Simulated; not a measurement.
# PtSe2: what the settings do to the optical spectrum, part 2 of 2

Aim: to see which settings the spectrum of PtSe2 depends on, and what each costs.

DFT, PBE, plane-wave PAW, default files, scalar-relativistic, independent-particle optical response without local fields.

So far. Step 4 (Open boundary along the normal): The static polarisability stays at 8.54 Å, the least direct gap stays at 1.55 eV, the onset stays at 1.55 eV and the strongest peak stays at 6.35 eV, at 1.8 times the base run's time.

## Step 6: One more variant

In this try the input is made faulty on purpose, to show what that does.

This step: DFT, PBE, plane-wave PAW, default files, scalar-relativistic, independent-particle optical response without local fields.

input.yaml

```yaml
crystal:
  lattice:
    - [3.7469690896, 0.0, 0.0]
    - [-1.8734845448, 3.2449704188, 0.0]
    - [0.0, 0.0, 17.62]
  atoms:
    - { symbol: Pt, position: [0.3333333333, 0.6666666667, 0.5] }
    - { symbol: Se, position: [0.0, 0.0, 0.5742718256] }
    - { symbol: Se, position: [0.6666666667, 0.3333333333, 0.4257281744] }
kpoints:
  mp_grid: { grid: [8, 8, 1] }
scf:
  occupations: { method: fixed }
  max_iter: 60
hamiltonian:
  xc: pbe
  pseudopotentials: { kind: paw }
output:
  optics:
    e_range: [0, 10]
    de: 0.05
    sigma: 0.1
    nscf_kmesh: { grid: [15, 15, 1] }
    bands: { spectra_wanted_up_to: 10 }
basis:
  ecutwfc: 60
```

Launch:

```
dft run input.yaml --threads 4 --pin off --max-ram 8192MiB --backend cpu --events-out ev --progress --plain --runs-dir out
```

Numbers of over 12 decimals in the logs are rounded to 6 here.

What it wrote:

```text
Warning: basis.ecutwfc = 60 eV is below the records' recommended 420 eV, and the density's cutoff is lower with it unless basis.ecutrho_ratio is high enough to keep the records' density cutoff: compare with a run at a higher cutoff
Warning: basis.ecutrho_ratio 4 (ecutrho = 240 eV, dense FFT grid 10×10×45): the grid does not resolve the core-correction charge of Se (measure 2.09 e/Å^2.5), Pt (0.83); warned from 0.08. The energy and each atom's force then go with where the atoms sit on the grid: [figures from the program's tests cut] If this deck is also warned that a cutoff or its ratio is below what is recommended, mend that before anything bel [...]
Engine: dft, aarch64-unknown-linux-gnu
Pseudopotentials: kind: paw
Pseudopotential: Pt, paw, valence charge 18, recommended cutoff 420 eV (normal), Pt.paw
Pseudopotential: Se, paw, valence charge 16, recommended cutoff 420 eV (normal), Se.paw
Functional definition: PBE
  parameter kappa = 0.804
  parameter beta = 0.066725
  exchange = pbe_x(kappa = kappa, mu = beta*pi^2/3)
  correlation = pbe_c(beta = beta)
Crystal: 3 atoms, lattice volume = 214.238 Å³
Basis set: ecut = 60 eV, 233 PW (Γ)
Bands: 30, of which v1, the nominal top of the filled ones, is band 25 counted from 1 (24 counted from 0)
Symmetry: 12 space group operations
Space group: P-3m1 (ITA 164), of the structure as read, at distance tolerance 6.0e-5 Å
k-points: 10 of 64
Non-local potential: Pt, projectors of the file, l = 0: 3, l = 1: 2, l = 2: 2, l = 3: 1
Non-local potential: Se, projectors of the file, l = 0: 2, l = 1: 2, l = 2: 3, l = 3: 1
PAW form: soft (Blöchl's): semilocal exchange-correlation on the pseudo side does not see the compensation charge
PAW one-centre angular grid: Pt, 590 points (default); XC on 64 Gauss nodes
PAW one-centre angular grid: Se, 590 points (default); XC on 64 Gauss nodes
Initial density: superposition of atomic densities (neutral atoms: chi_scale 0, normalization atom), corrected by the library's trained network
Initial wavefunctions: pseudopotential atomic-orbital guess
Functional: x = pbe(κ = 0.804, μ = 0.219515), c = pbe(β = 0.066725)
SCF iter   1: F=—  HF=-22293.886650 eV  |F-HF|=—  |Δ(HF+E_count)|=         —  Δρ=8.81e-1  dr2=1.71e3  ethr=1.77e-3  ⟨swp⟩=4.6  Hψ=1196  notcnv=0  defer=30
preconditioner: auto → Resta (q_TF=auto, 2.141 Å⁻¹)  ε∞=3.4  [insulator: Δε(μ)=0.097 eV  Ē_g=10.633 eV  n_scr=42 (ndim 8)  ℏωp=16.4 eV  f_vac=0.454  ε∞_Penn≈3.4  vacuum switching on, ρ_ref=8.2e-3 e/Å³]
SCF iter   2: F=—  HF=-21337.740670 eV  |F-HF|=—  |Δ(HF+E_count)|=    9.56e2  Δρ=4.75e-1  dr2=3.44e2  ethr=1.77e-3  ⟨swp⟩=11.1  Hψ=2750  notcnv=0  defer=28
SCF iter   3: F=—  HF=-21028.062707 eV  |F-HF|=—  |Δ(HF+E_count)|=    3.10e2  Δρ=1.10e-1  dr2=5.10e1  ethr=1.77e-3  ⟨swp⟩=4.5  Hψ=988  notcnv=0  defer=29
[...]
SCF iter  12: F=—  HF=-20997.817026 eV  |F-HF|=—  |Δ(HF+E_count)|=   3.44e-6  Δρ=4.91e-7  dr2=9.24e-10  ethr=7.04e-11  ⟨swp⟩=3.3  Hψ=613  notcnv=0  defer=29
SCF iter  13: F=—  HF=-20997.817026 eV  |F-HF|=—  |Δ(HF+E_count)|=   2.52e-9  Δρ=7.42e-8  dr2=1.52e-11  ethr=1.85e-12  ⟨swp⟩=3.8  Hψ=656  notcnv=0  defer=29
SCF iter  14: F=-20997.817026 eV  HF=-20997.817026 eV  |F-HF|=2.55e-11  |Δ(HF+E_count)|=  5.09e-11  Δρ=1.75e-8  dr2=1.18e-12  ethr=1.00e-12  ⟨swp⟩=28.3  Hψ=2447  notcnv=0
SCF 1 converged in 14 iterations: F = -20997.817026 eV  dr2 = 1.18e-12
[...]
NSCF: frozen V_eff on 27 k-points
WARN: output.optics: the band pass at 39 bands failed: optics analysis refused: output.optics: at fractional k = (0.333333, 0.333333, 0.000000) (k-point 26, solve channel 0) the direct gap between bands 24 and 25 (all counted from 0) is 8.171e-14 eV. It must reach both output.optics.direct_gap_floor, 1.000e-3 eV, and the eigensolver's uncertainty on these two levels, 8.635e-7 eV. The gap is under the eigensolver's un [...]
NSCF: frozen V_eff on 27 k-points
WARN: output.optics: not made: optics analysis refused: output.optics: at fractional k = (0.333333, 0.333333, 0.000000) (k-point 26, solve channel 0) the direct gap between bands 24 and 25 (all counted from 0) is 2.132e-14 eV. It must reach both output.optics.direct_gap_floor, 1.000e-3 eV, and the eigensolver's uncertainty on these two levels, 1.468e-6 eV. The gap is under the eigensolver's uncertainty, and their sum [...]
SCF converged after 14 iterations
Free energy (F): -20997.817026 eV
Harris-Foulkes:  -20997.817026 eV  (|F-HF|=2.55e-11)
Internal energy: -20997.817026 eV  (E = F + TS)
E sigma→0 (E₀):  -20997.817026 eV
Fermi energy:    -28.469071 eV
--- Per-component energies (eV) ---
  E_band       = -3411.283209
  E_kinetic    = 1381.484027
  E_local      = -34211.950515  (includes V_loc(G=0)·N_el)
  E_nonlocal   = -497.020554
  E_hartree    = 15435.858318
  E_xc         = -639.965263
  E_vxc        = -721.759191  (∫ρ·V_xc dr)
  E_paw        = -13080.387248  (= ΣΔE_a)
  E_vpaw       = -213.302854  (= ΣTr[D̂ρ^β])
  E_aug_tail   = -20.450685  (compensation charges beyond the density's cutoff)
  E_ewald      = 10634.614892
  E_smearing   = -0.000000  (= −TS)
  E_closure    = -0.000000  (closes the sum)
  Σ components = -20997.817026   (vs F -20997.817026, Δ=0.00e0)
--- Band table (eV; the first three rows and the last of 10) ---
  k-point 0: bands = [... 21 lower, -33.8488, -33.5004, -33.5004, -31.1201, -27.9058, -25.2343, -25.2343, -18.0169, ... 1 higher]
  k-point 1: bands = [... 21 lower, -34.5279, -31.2544, -28.7477, -28.7185, -27.9751, -27.6144, -26.4264, -17.0134, ... 1 higher]
  k-point 2: bands = [... 21 lower, -34.9700, -31.3758, -30.7007, -29.8298, -28.3219, -27.5555, -26.7576, -16.0207, ... 1 higher]
  k-point 9: bands = [... 21 lower, -34.3645, -30.5433, -28.9276, -28.5276, -28.3259, -27.8839, -23.7384, -15.6693, ... 1 higher]
Error: optics analysis refused: output.optics: at fractional k = (0.333333, 0.333333, 0.000000) (k-point 26, solve channel 0) the direct gap between bands 24 and 25 (all counted from 0) is 2.132e-14 eV. It must reach both output.optics.direct_gap_floor, 1.000e-3 eV, and the eigensolver's uncertainty on these two levels, 1.468e-6 eV. The gap is under the eigensolver's uncertainty, and their sum is under the floor. If  [...]
```

The job ended after 1.3 s (4 threads of Arm Neoverse V2, shared host; peak memory 0.26 GiB).

In the SCF lines HF is the Harris–Foulkes energy and dr2 the Hartree energy of the density residual, in eV; the loop may stop once dr2 is under the threshold and the program's other checks hold. Hψ counts applications of the Hamiltonian.

The run stopped after its SCF cycle had converged; no result of it is taken.

The program's message: “Error: optics analysis refused: output.optics: at fractional k = (0.333333, 0.333333, 0.000000) (k-point 26, solve channel 0) the direct gap between bands 24 and 25 (all counted from 0) is 2.132e-14 e …”

The fault put into the input: a cutoff far too low (basis = {"ecutwfc": 60}).

The base run's input doesn't have this fault.

## Step 7: Spin-orbit coupling

Spin-orbit coupling splits p, d and f bands, most on heavy atoms, and doubles the states to solve for.

This step: DFT, PBE, plane-wave PAW, default files, with spin-orbit coupling, independent-particle optical response without local fields.

input.yaml, as its differences from that of step 6:

```diff
@@ -13,6 +13,8 @@
   occupations: { method: fixed }
-  max_iter: 60
 hamiltonian:
   xc: pbe
-  pseudopotentials: { kind: paw }
+  pseudopotentials: { kind: paw_fr }
+magnetization:
+  noncollinear: true
+  spin_orbit: true
 output:
@@ -24,3 +26 @@
     bands: { spectra_wanted_up_to: 10 }
-basis:
-  ecutwfc: 60
```

What it wrote:

```text
[...]
Crystal: 3 atoms, lattice volume = 214.238 Å³
Basis set: ecut = 420 eV, 4175 PW (Γ)
Bands: 60, of which v1, the nominal top of the filled ones, is band 50 counted from 1 (49 counted from 0)
[...]
k-points: 10 of 64
[...]
SCF 1 converged in 12 iterations: F = -23497.300005 eV  dr2 = 3.80e-12
[...]
SCF converged after 12 iterations
Magnetization: |M| = 0.0000 μB,  M = (+0.0000, +0.0000, +0.0000) μB
[...]
Free energy (F): -23497.300005 eV
[...]
Fermi energy:    -0.444000 eV
[...]
(head of the table of spectra)
# eps_inf(xx yy zz) = 6.970463 6.970463 3.641984
# eps_inf_bands = all
# eps_inf_summed_bands(xx yy zz) = 6.892836 6.892836 3.551475
# eps_inf_completed(xx yy zz) = 6.970463 6.970463 3.641984
# k_sum = mesh_cells
# eps2_relative_error = 0.0013
# eps_inf_relative_error = 0.0040
# f_sum_n_eff(xx yy zz) = 18.913744 18.913744 18.139890 of n_electrons = 50.000000
# f_sum_n_eff_momentum_only(xx yy zz) = 16.298907 16.298907 15.707248
# n_bands = 97
# n_bands_set_by = photon_energy
# valid_up_to_ev = 14.422022
# evaluated_top_ev = 116.100000
# all_electron_strengths = true
# band_completion = completed
# lanczos_steps = 11
# wanted_up_to_ev = 10.000000
# change_inside_cells = 0.0018 (estimated)
```

It took 3.7 min on 4 threads; peak memory 2.1 GiB; 13 min of CPU time.

This step gave:

- static polarisability along x: 8.372 Å
- onset (0.5 % absorbance, or the direct gap if higher): 1.422 eV
- strongest absorbance peak: 6.302 eV
- peak absorbance: 16.71 %
- least direct gap on the mesh: 1.422 eV
- bands summed: 97
- spectra valid up to: 14.42 eV
- program's estimate of the k-sum error in Im epsilon: 0.13 %
- electrons in the f-sum: 18.91

The absorbance of the free sheet has structure finer than the step of the table below, so its rows give means over 0.5 eV, whole bins alone (the curve runs from 0 to 10 eV). Peaks (eV: height): base run 1.85: 20.0, 2.75: 16.2, 3.55: 11.9, 5.15: 7.79, 6.35: 20.9, 9.50: 7.83; spin-orbit coupling 1.75: 16.3, 3.60: 11.5, 5.05: 7.28, 6.30: 16.7, 9.40: 7.58.

The runs together. Table of absorbance of the free sheet by photon energy; means over each step:

```
photon energy (eV)  base run (%)  spin-orbit coupling (%)
               0.5             0                        0
               1.0        7.3e-5                   0.0101
               1.5          6.89                     7.76
               2.0          16.1                     13.8
               2.5          12.5                     12.7
               3.0          12.0                     12.3
               3.5          10.3                     10.2
               4.0          8.04                     8.85
               4.5          6.02                     7.14
               5.0          6.34                     5.77
               5.5          6.46                     9.18
               6.0          15.6                     14.4
               6.5          16.8                     14.8
               7.0          11.5                     12.0
               7.5          6.30                     7.16
               8.0          4.95                     5.40
               8.5          4.57                     4.93
               9.0          4.63                     5.45
               9.5          7.08                     7.22
```

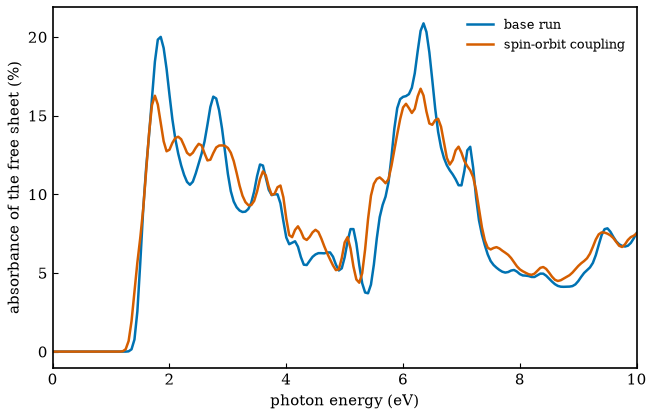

Absorbance of the free sheet against photon energy.

The static polarisability goes from 8.54 to 8.37 Å, the least direct gap goes from 1.55 to 1.42 eV, the onset goes from 1.55 to 1.42 eV and the strongest peak goes from 6.35 to 6.30 eV, at 10 times the base run's time.

## Step 8: Uniaxial strain, x +4.0 %

How does the response follow a deformation of the cell?

This step: DFT, PBE, plane-wave PAW, default files, scalar-relativistic, independent-particle optical response without local fields.

input.yaml

```yaml
crystal:
  lattice:
    - [3.8968478532, 0.0, 0.0]
    - [-1.9484239266, 3.2449704188, 0.0]
    - [0.0, 0.0, 17.62]
  atoms:
    - { symbol: Pt, position: [0.3333333333, 0.6666666667, 0.5] }
    - { symbol: Se, position: [0.0, 0.0, 0.5742718256] }
    - { symbol: Se, position: [0.6666666667, 0.3333333333, 0.4257281744] }
kpoints:
  mp_grid: { grid: [8, 8, 1] }
scf:
  occupations: { method: fixed }
hamiltonian:
  xc: pbe
  pseudopotentials: { kind: paw }
output:
  optics:
    e_range: [0, 10]
    de: 0.05
    sigma: 0.1
    nscf_kmesh: { grid: [14, 14, 1] }
    bands: { spectra_wanted_up_to: 10 }
```

What it wrote:

```text
[...]
Crystal: 3 atoms, lattice volume = 222.808 Å³
Basis set: ecut = 420 eV, 4359 PW (Γ)
Bands: 30, of which v1, the nominal top of the filled ones, is band 25 counted from 1 (24 counted from 0)
[...]
k-points: 21 of 64
[...]
SCF 1 converged in 9 iterations: F = -23462.297818 eV  dr2 = 9.68e-12
[...]
SCF converged after 9 iterations
Free energy (F): -23462.297818 eV
[...]
Fermi energy:    -0.818067 eV
[...]
(head of the table of spectra)
# eps_inf(xx yy zz) = 8.016194 6.961207 3.710333
# eps_inf_bands = all
# eps_inf_summed_bands(xx yy zz) = 7.939077 6.884157 3.621457
# eps_inf_completed(xx yy zz) = 8.016194 6.961207 3.710333
# k_sum = mesh_cells
# eps2_relative_error = 0.0014
# eps_inf_relative_error = 0.0040
# f_sum_n_eff(xx yy zz) = 18.675630 18.732269 17.938074 of n_electrons = 50.000000
# f_sum_n_eff_momentum_only(xx yy zz) = 16.140166 16.123109 15.557610
# n_bands = 49
# n_bands_set_by = photon_energy
# valid_up_to_ev = 14.270465
# evaluated_top_ev = 115.700000
# all_electron_strengths = true
# band_completion = completed
# lanczos_steps = 11
# wanted_up_to_ev = 10.000000
# change_inside_cells = 0.0023 (estimated)
```

Elapsed: 45 s, on 4 threads; peak memory 1.5 GiB.

Read-outs, printed or worked out from the files:

```
static polarisability along x                         : 9.838 Å
onset (0.5 % absorbance, or the direct gap if higher) : 1.347 eV
strongest absorbance peak                             : 6.113 eV
peak absorbance                                       : 20.13 %
least direct gap on the mesh                          : 1.347 eV
bands summed                                          : 49
spectra valid up to                                   : 14.27 eV
program's estimate of the k-sum error in Im epsilon   : 0.14 %
electrons in the f-sum                                : 18.68
```

The atoms keep their fractional positions in the strained cell; they aren't relaxed.

The static polarisability goes from 8.54 to 9.84 Å, the least direct gap goes from 1.55 to 1.35 eV, the onset goes from 1.55 to 1.35 eV and the strongest peak goes from 6.35 to 6.11 eV, at 2.1 times the base run's time.

## Step 9: Cost and result

Missteps, static runs and runs along another axis are left out of this table.

Times are for 4 threads of Arm Neoverse V2, shared host. The series side by side:

```
no.                             run  strongest absorbance peak (eV)  static polarisability along x (Å)  onset (0.5 % absorbance, or the direct gap if higher) (eV)     time  memory (GiB)
  1                        spectrum                           6.348                              8.539                                                       1.555     22 s           1.1
  2  open boundary along the normal                           6.350                              8.539                                                       1.555     40 s           1.2
  3                  functional LDA                           1.759                              9.094                                                       1.484     23 s           1.1
  4             spin-orbit coupling                           6.302                              8.372                                                       1.422  3.7 min           2.1
  5       uniaxial strain, x +4.0 %                           6.113                              9.838                                                       1.347     45 s           1.5
```

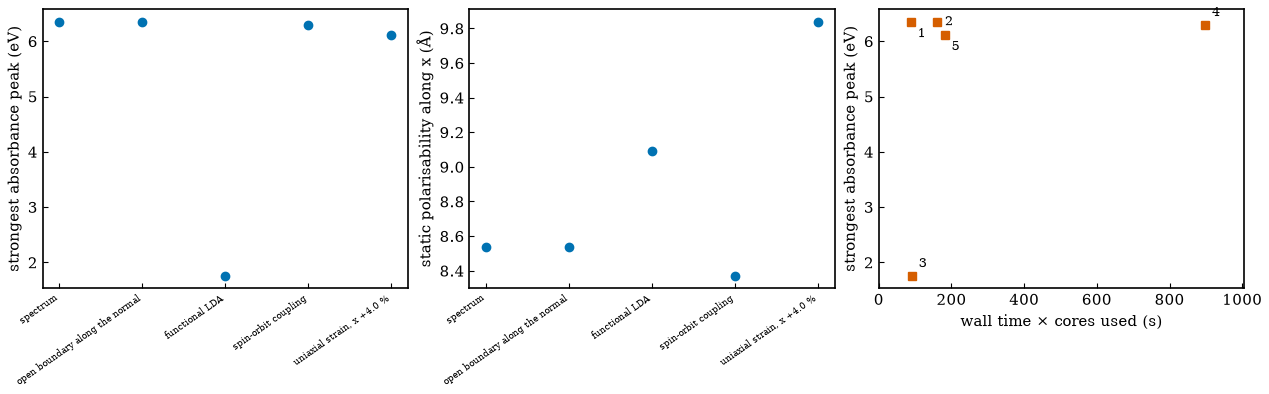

The series as plots; the last panel sets the first result against cost, with the runs numbered as in the table.

## Step 10: Summary of results

```yaml
static_polarisability_along_x: 8.54 Å
onset_0p5_absorbance_or_the_direct_gap_if_higher: 1.55 eV
strongest_absorbance_peak: 6.35 eV
peak_absorbance: 20.9 %
```

What this shows: The static polarisability, missteps apart, moves most in “uniaxial strain, x +4.0 %” (+15 %), “functional LDA” (+7 %) and “spin-orbit coupling” (-2 %). It changes by under 1 % in “open boundary along the normal”. Lines 0.1 eV wide carry a tail of absorption under the direct gap, past the threshold already at 1.38 eV. Excitons and phonon-assisted transitions are missing, and so are local fields; PBE gaps are as a rule too small, which pulls the onset down and the polarisability up. In the base run ε includes the program's bounded estimate of what the bands above those summed add. Spin-orbit coupling is left out of the base run although heavy atoms are present. In the base run the cell is 17.6 Å high, and the in-plane polarisability is (ε − 1) times that height over 4π; a run in another cell uses its own height.

[Logs are printed without paths, hosts, clocks, repeated set-up lines and the standing remarks that a program may print on its own settings, such as how far it seeks lower states.]

[Hosts, paths, dates, database ids (printed as entryN), source tags and the programs' standing remarks are cut or masked in the printed files.]
